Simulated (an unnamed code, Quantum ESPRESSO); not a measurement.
# LiH (Fm-3m): Raman and infrared activity, part 3 of 3

Wanted: vibrational spectra of LiH (Fm-3m) from linear and non-linear response.

Quantum ESPRESSO 8.0 development, patched; DFT LDA, scalar-relativistic, plane waves, PseudoDojo norm-conserving pseudopotentials.

So far, highest optical zone-centre mode (no LO-TO term) (cm⁻¹): step 6 (modes with the sum rule) 648; step 7 (ASR crystal) 648. The relaxed cell has a = 3.909 Å (conventional setting).

The database entry behind the starting cell differs from later determinations by our own check (the deuteride, about 0.2 % short), so it need not match the best structure at ambient conditions.

### 8. Sum rules set otherwise (asr no)

Without the rule the raw error of the acoustic modes shows.

dynmat.in reads:

```
&input
   fildyn = 'g.dyn'
   asr = 'no'
   fileig = 'dynmat.eig'
   lperm = .true.
/
```

Launch:

```
dynmat.x -in dynmat.in > dynmat.out
```

Output:

```text
[banner, memory and clock lines left out]
Program DYNMAT v.8.0dev

     Reading Dynamical Matrix from file g.dyn
     ...Force constants read
     ...epsilon and Z* read
     ...Raman cross sections read
     A direction for q was not specified:TO-LO splitting will be absent

     Polarizability (A^3 units)
     multiply by 0.427980 for Clausius-Mossotti correction (not under assume_isolated = 'mt')
         4.765788   -0.000000    0.000000
        -0.000000    4.765788   -0.000000
         0.000000   -0.000000    4.765788

     IR activities are in (D/A)^2/amu units

# mode   [cm-1]    [THz]      IR
    1      1.68    0.0502    0.0000
    2      1.68    0.0502    0.0000
    3      1.68    0.0502    0.0000
    4    647.51   19.4117   27.6668
    5    647.51   19.4117   27.6668
    6    647.51   19.4117   27.6668

Electronic dielectric permittivity tensor (relative, adimensional)
         5.009673   -0.000000    0.000000
        -0.000000    5.009673   -0.000000
         0.000000   -0.000000    5.009673

 ... with zone-center polar mode contributions
        14.432671    0.000000   -0.000000
         0.000000   14.432671   -0.000000
        -0.000000   -0.000000   14.432671
```

Zone-centre frequencies as printed; negative means imaginary. Modes:

```
mode  frequency (cm⁻¹)
   1              1.68
   2              1.68
   3              1.68
   4             647.5
   5             647.5
   6             647.5
```

Against the first rule no mode moves by more than 1.7 cm⁻¹.

### 9. Modes along a direction of q (1 0 0)

A longitudinal polar mode sets up a macroscopic field that stiffens it; the term hangs on the direction from which q goes to zero.

dynmat.in reads:

```
&input
   fildyn = 'g.dyn'
   asr = 'simple'
   fileig = 'dynmat.eig'
   q(1) = 1.0
   q(2) = 0.0
   q(3) = 0.0
/
```

Launch:

```
dynmat.x -in dynmat.in > dynmat.out
```

Output:

```text
[banner, memory and clock lines left out]
Program DYNMAT v.8.0dev

     Reading Dynamical Matrix from file g.dyn
     ...Force constants read
     ...epsilon and Z* read
     ...Raman cross sections read

     Polarizability (A^3 units)
     multiply by 0.427980 for Clausius-Mossotti correction (not under assume_isolated = 'mt')
         4.765788   -0.000000    0.000000
        -0.000000    4.765788   -0.000000
         0.000000   -0.000000    4.765788

     IR activities are in (D/A)^2/amu units

# mode   [cm-1]    [THz]      IR
    1     -0.00   -0.0000    0.0000
    2     -0.00   -0.0000    0.0000
    3      0.00    0.0000    0.0000
    4    647.51   19.4117   27.6516
    5    647.51   19.4117   27.6516
    6   1098.84   32.9424   27.6516
```

Numbers from this step:

| Quantity | Value |
| --- | --- |
| highest mode moved by the LO-TO term | 1099 cm⁻¹ |

Zone-centre frequencies as printed; negative means imaginary. Modes:

```
mode  frequency (cm⁻¹)
   1                 0
   2                 0
   3                 0
   4             647.5
   5             647.5
   6              1099
```

The field moves one mode, from 648 to 1099 cm⁻¹; the others stay.

### 10. A second program

A second program on the same cell, potentials, cutoff and meshes tests the implementation of the phonon response, not its convergence. Its field response is summed in its own way. Its k mesh is centred on Γ.

This step: DFT LDA, scalar-relativistic, plane waves, PseudoDojo norm-conserving pseudopotentials (unnamed code).

input.yaml reads:

```yaml
crystal:
  lattice:
    - [-1.9546478665, 0.0, 1.9546478665]
    - [0.0, 1.9546478665, 1.9546478665]
    - [-1.9546478665, 1.9546478665, 0.0]
  atoms:
    - { symbol: Li, position: [0.0, 0.0, 0.0] }
    - { symbol: H, position: [0.5, 0.5, 0.5] }
kpoints:
  mp_grid: { grid: [12, 12, 12] }
hamiltonian:
  xc: lda
  pseudopotentials: { kind: nc, accuracy: standard }
scf:
  occupations: { method: fixed }
output:
  eigenvalues: true
basis:
  ecutwfc: 1006.821
phonons:
  method: dfpt
  dielectric: true
  rigid_motions: translations
  raman: true
```

Launch:

```
dft run input.yaml --threads 4 --pin off --max-ram 8192MiB --backend cpu --events-out ev --progress --plain --runs-dir out
```

Output:

```text
Warning: basis.ecutwfc = 1006.821 eV is below the records' recommended 1006.821291 eV, and the density's cutoff is lower with it unless basis.ecutrho_ratio is high enough to keep the records' density cutoff: compare with a run at a higher cutoff
Engine: dft, aarch64-unknown-linux-gnu
Pseudopotentials: kind: nc
Pseudopotential: Li, nc, valence charge 3, recommended cutoff 1006.821291 eV (normal), Li.nc.paw (PseudoDojo's, or run here from an input of PseudoDojo's; its table is named by hamiltonian.pseudopotentials.accuracy)
Pseudopotential: H, nc, valence charge 1, recommended cutoff 1006.821291 eV (normal), H.nc.paw (PseudoDojo's, or run here from an input of PseudoDojo's; its table is named by hamiltonian.pseudopotentials.accuracy)
Functional definition: SPW92
  exchange = slater_x
  correlation = pw_c
Crystal: 2 atoms, lattice volume = 14.936 Å³
Basis set: ecut = 1006.821 eV, 1067 PW (Γ), exchange–correlation on 60×60×60 points (8 copies of the dense FFT grid, shifted against one another)
Bands: 6, of which v1, the nominal top of the filled ones, is band 2 counted from 1 (1 counted from 0)
Symmetry: 48 space group operations
k-points: 163 of 1728 (irreducible under 8 space group operations, time reversal used)
Non-local potential: Li, projectors of the file, l = 0: 2, l = 1: 2
Non-local potential: H, projectors of the file, l = 0: 2, l = 1: 1
Initial density: superposition of atomic densities (chi_scale 0.1, normalization cell, long waves kept (reshape's long-wave potential 0.00 eV rms))
Initial wavefunctions: pseudopotential atomic-orbital guess
Functional: x = slater, c = lda
SCF iter   1: F=—  HF=-210.394898 eV  |F-HF|=—  |Δ(HF+E_count)|=         —  Δρ=6.35e-2  dr2=5.18e-1  ethr=3.10e-3  ⟨swp⟩=4.0  Hψ=7803  notcnv=0  defer=19
preconditioner: auto → none  [insulator: Δε(μ)=3.338 eV  Ē_g=15.038 eV  n_scr=0 (ndim 8)  ℏωp=13.6 eV  f_vac=0.000  ε∞_Penn≈1.8]
SCF iter   2: F=—  HF=-210.225265 eV  |F-HF|=—  |Δ(HF+E_count)|=   1.70e-1  Δρ=1.91e-2  dr2=5.07e-2  ethr=3.10e-3  ⟨swp⟩=1.9  Hψ=2558  notcnv=0  defer=283
SCF iter   3: F=—  HF=-210.208028 eV  |F-HF|=—  |Δ(HF+E_count)|=   1.72e-2  Δρ=1.48e-3  dr2=1.08e-4  ethr=1.27e-3  ⟨swp⟩=2.4  Hψ=1358  notcnv=0  defer=285
SCF iter   4: F=—  HF=-210.208097 eV  |F-HF|=—  |Δ(HF+E_count)|=   6.86e-5  Δρ=8.58e-5  dr2=1.06e-6  ethr=2.70e-6  ⟨swp⟩=2.1  Hψ=1422  notcnv=0  defer=312
SCF iter   5: F=—  HF=-210.208097 eV  |F-HF|=—  |Δ(HF+E_count)|=   9.98e-8  Δρ=1.65e-6  dr2=1.10e-10  ethr=2.64e-8  ⟨swp⟩=1.9  Hψ=1124  notcnv=0  defer=14
SCF iter   6: F=-210.208097 eV  HF=-210.208097 eV  |F-HF|=7.11e-13  |Δ(HF+E_count)|=  3.41e-10  Δρ=1.88e-7  dr2=1.61e-12  ethr=2.50e-12  ⟨swp⟩=7.0  Hψ=4914  notcnv=0
SCF 1 converged in 6 iterations: F = -210.208097 eV  dr2 = 1.61e-12
NSCF: frozen V_eff on 2 k-points
DFPT response loops at Γ: preconditioner auto → none (the input reference at scf.mixing.eps_inf says where Resta's filter doesn't serve); β = 0.50; Broyden in place of MSR1
── the response to a field inside a basis, on 14×14×14 k-points: an SCF that follows is theirs, and a resumed run solves both again ──
Bands: 3, of which v1, the nominal top of the filled ones, is band 2 counted from 1 (1 counted from 0)
k-points: 280
Initial density: handed on by an earlier stage of this run
Initial wavefunctions: pseudopotential atomic-orbital guess (no wavefunctions were taken with the density)
Eigensolver: Dense (280 Hₖ)
SCF iter   1: F=—  HF=-210.207989 eV  |F-HF|=—  |Δ(HF+E_count)|=         —  Δρ=6.34e-5  dr2=5.50e-8  ethr=1.00e-1
preconditioner: auto → none  [insulator: Δε(μ)=2.583 eV  Ē_g=9.308 eV  n_scr=0 (ndim 8)  ℏωp=13.6 eV  f_vac=0.000  ε∞_Penn≈3.1]
SCF iter   2: F=—  HF=-210.207989 eV  |F-HF|=—  |Δ(HF+E_count)|=   5.85e-8  Δρ=3.18e-5  dr2=1.39e-8  ethr=1.37e-9
SCF iter   3: F=-210.207989 eV  HF=-210.207989 eV  |F-HF|=8.53e-14  |Δ(HF+E_count)|=   2.02e-8  Δρ=2.26e-7  dr2=1.12e-12  ethr=3.47e-10
SCF 1 converged in 3 iterations: F = -210.207989 eV  dr2 = 1.12e-12
DFPT response loops at Γ: mixed as the last ones told, above
DFPT response loops at Γ: mixed as the last ones told, above
WARN: field response: ε∞ stands inside a basis, on 14×14×14 points; the force constants stand on the 12×12×12 k-mesh, whose period is 13.91 times the interband length at k = (0.0000, -0.5000, -0.5000), direct gap 2.544 eV, under 14: take them and everything formed from them as unconverged, and compare with a denser kpoints.mp_grid
SCF converged after 6 iterations
Free energy (F): -210.208097 eV
Harris-Foulkes:  -210.208097 eV  (|F-HF|=7.11e-13)
Internal energy: -210.208097 eV  (E = F + TS)
E sigma→0 (E₀):  -210.208097 eV
Fermi energy:    1.040826 eV
--- Per-component energies (eV) ---
  E_band       = -87.745524
  E_kinetic    = 155.563960
  E_local      = -133.782100  (includes V_loc(G=0)·N_el)
  E_nonlocal   = -124.715002
  E_hartree    = 42.552790
  E_xc         = -53.345598
  E_vxc        = -69.917953  (∫ρ·V_xc dr)
  E_ewald      = -96.482147
  E_smearing   = -0.000000  (= −TS)
  E_closure    = 0.000000  (closes the sum)
  Σ components = -210.208097   (vs F -210.208097, Δ=0.00e0)
--- Band table (eV; the first three rows and the last of 163) ---
  k-point 0: bands = ["-42.3543", "-4.7977", "18.1693", "19.2111", "19.2111", "19.2111"]
  k-point 1: bands = ["-42.3497", "-4.6742", "16.7629", "18.7116", "18.9123", "18.9123"]
  k-point 2: bands = ["-42.3370", "-4.3089", "13.8570", "17.7333", "18.3490", "18.3490"]
  k-point 162: bands = ["-42.2641", "1.0408", "3.5851", "11.8005", "11.8005", "15.1809"]
--- Phonons (Γ-DFPT): 2 representative perturbations + reference, on 163 of 1728 k-points (Σ response iterations 6) ---
  k mesh reduced under 8 symmetry operations, with k and −k counted as one. Each operation leaves every solved perturbation unchanged. A smaller set is not considered because the run solves the response to a homogeneous field
  ASR residual: 9.287e-5 → 0.000e0 eV/Å²; symmetrization residual: 2.752e-9 eV/Å²
  ASR residual per site (eV/Å²): 9.29e-5 6.28e-5
  Γ frequencies (cm⁻¹): 0.00 0.00 0.00 647.44 647.44 647.44
  ε∞ (high-frequency dielectric tensor):
        4.982591    -0.000000    -0.000000
       -0.000000     4.982591     0.000000
       -0.000000     0.000000     4.982591
  ε⁰ (static dielectric tensor: ions relaxed, cell fixed):
       14.376286    -0.000000    -0.000000
       -0.000000    14.376286    -0.000000
       -0.000000    -0.000000    14.376286
  ε⁰ − ε∞ (ionic part):
        9.393695     0.000000     0.000000
        0.000000     9.393695    -0.000000
        0.000000    -0.000000     9.393695
  softest optical mode at Γ: 647.44 cm⁻¹; the repairs (sum rule, projections) moved no ω² at Γ by more than (4.12 cm⁻¹)²
  Born effective charges Z* (e; rows j = field, columns β = displacement):
    site 0:
         1.02567    0.00000    0.00000
        -0.00000    1.02567    0.00000
        -0.00000   -0.00000    1.02567
    site 1:
        -1.02567   -0.00000   -0.00000
         0.00000   -1.02567   -0.00000
         0.00000    0.00000   -1.02567
  Z* charge neutrality: 7.121e-5 e pre-enforcement
  solved inside a basis spanned on kpoints, on 14×14×14 k-points transformed towards the longest dipole: ε∞ is read to err by 2.0e-2, Z* by 1.0e-2 e (field_mesh: kpoints solves on kpoints); Z* is corrected for what the basis lacks
  Raman tensors (in the event stream and the table raman_tensors.tsv): an entry may err by 2.2e-4 Å², one of the second-order susceptibility by 8.8e-20 pm/V (basis, points and sum rule); their sum over the sites missed zero by 2.647e-21 Å² ahead of its enforcement
  optical modes at Γ without the LO–TO term, one row a degenerate level:
      ω (cm⁻¹)  modes    IR ((D/Å)²/amu)  static Raman (Å⁴/amu)  depolarisation
        647.44      3            82.7244                 0.0000               —
  optical modes at Γ + LO–TO along q̂ = [1.0000, 0.0000, 0.0000]:
      ω (cm⁻¹)  modes    IR ((D/Å)²/amu)  static Raman (Å⁴/amu)  depolarisation
        647.44      2            55.1496                 0.0000               —
       1099.75      1            27.5748                 0.0000               —
  optical modes at Γ + LO–TO along q̂ = [0.0000, 1.0000, 0.0000]:
      ω (cm⁻¹)  modes    IR ((D/Å)²/amu)  static Raman (Å⁴/amu)  depolarisation
        647.44      2            55.1496                 0.0000               —
       1099.75      1            27.5748                 0.0000               —
  optical modes at Γ + LO–TO along q̂ = [0.0000, 0.0000, 1.0000]:
      ω (cm⁻¹)  modes    IR ((D/Å)²/amu)  static Raman (Å⁴/amu)  depolarisation
        647.44      2            55.1496                 0.0000               —
       1099.75      1            27.5748                 0.0000               —
```

Elapsed: 20 s, on 4 threads; peak memory 0.63 GiB.

Numbers from this step:

```yaml
sum_rule_residual_before_enforcement: 9.29e-5 eV/Å²
miss_of_the_charge_sum_rule: 7.12e-5 e
estimated_error_of_the_dielectric_tensor: 0.01973
estimated_error_of_the_born_charges: 0.01005 e
highest_optical_zone_centre_mode_no_lo_to_term: 647.4 cm⁻¹
lowest_optical_zone_centre_mode: 647.4 cm⁻¹
mean_high_frequency_dielectric_constant: 4.983
largest_born_charge_in_size_third_of_the_trace: 1.026 e
mean_static_dielectric_constant: 14.38
highest_mode_moved_by_the_lo_to_term: 1100 cm⁻¹
```

Transverse modes. Lines of the infrared spectrum (strongest = 100):

```
position (cm⁻¹)  label  IR intensity ((D/Å)²/amu), degenerate modes summed, relative
            647    T1u                                                           100
```

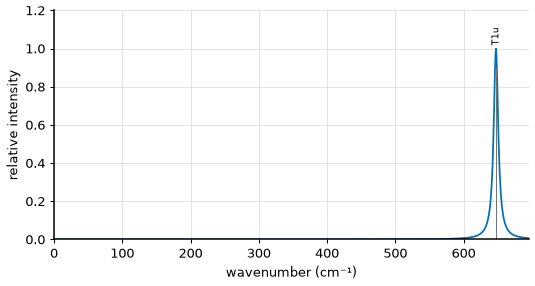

The infrared spectrum, broadened with Lorentzians of width 8 cm⁻¹; bars mark the lines.

The log warns that the force constants on this k mesh are to be taken as unconverged.

### 11. Side by side: QE PseudoDojo and the unnamed code, PseudoDojo

Numbers from this step:

- root-mean-square difference: 0.07 cm⁻¹
- largest difference: 0.07 cm⁻¹

Frequencies side by side, by row:

```
q (reciprocal lattice)  mode  QE PseudoDojo (cm⁻¹)  unnamed, PseudoDojo (cm⁻¹)
                 0 0 0     1                     0                          0
                 0 0 0     2                     0                          0
                 0 0 0     3                     0                          0
                 0 0 0     4                 647.5                      647.4
                 0 0 0     5                 647.5                      647.4
                 0 0 0     6                 647.5                      647.4
```

The two runs side by side. Further quantities:

```
                                                                               quantity  QE PseudoDojo  unnamed, PseudoDojo
                                                                                mean ε∞           5.01               4.983
largest Born charge in size (e; the first before, the second after the charge sum rule)          1.028               1.026
                                                       summed IR intensity ((D/Å)²/amu)          82.95               82.72
```

At the zone centre the largest difference (acoustic modes at Γ apart) is 0.01 % of the highest mode.

### 12. Summary of results

```
space group after relaxation                                           : Fm-3m
volume per atom                                                        : 7.47 Å³
gap on the k-mesh                                                      : 2.54 eV
highest optical zone-centre mode (no LO-TO term)                       : 647.5 cm⁻¹
highest mode moved by the LO-TO term                                   : 1099 cm⁻¹
mean high-frequency dielectric constant                                : 5.01
largest Born charge in size (third of the trace)                       : 1.03 e
mean static dielectric constant                                        : 14.4
imaginary optical modes at the zone centre (no q mesh in this session) : none
largest difference from the unnamed code, PseudoDojo                             : 0.07 cm⁻¹
```

In words: No mode is Raman active in this structure; the strongest infrared line lies at 648 cm⁻¹. At the LDA level the optical modes of LiH (Fm-3m) at the zone centre (no LO-TO term) lie at 648 cm⁻¹. Along the directions run, the highest mode that the macroscopic field moves lies at 1099 cm⁻¹. Lattice motion raises the mean dielectric constant from 5.010 to 14.43. The Lyddane-Sachs-Teller relation holds: (ωLO/ωTO)² is 2.88 and ε₀/ε∞ is 2.88. QE PseudoDojo and the unnamed code, PseudoDojo agree to 0.07 cm⁻¹ (0.01 % of the highest mode compared) on all solved modes but the acoustic ones at Γ, without the LO-TO term. These are harmonic frequencies at zero temperature: anharmonic shifts and linewidths and thermal expansion are left out. The unnamed code's log warns that force constants on this k mesh are to be taken as unconverged, an error that the frequencies of both programs share. The build is a development version in which the Raman tensors of release 7.5 are mended; dynmat.x leaves out the electro-optic term of LO lines.

[Host names and launcher messages were left out of these logs when they were recorded.]

[Logs are printed without paths, hosts, clocks, repeated set-up lines and the standing remarks that a program may print on its own settings, such as how far it seeks lower states.]

[Hosts, paths, dates, database ids (printed as entryN), source tags and the programs' standing remarks are cut or masked in the printed files.]
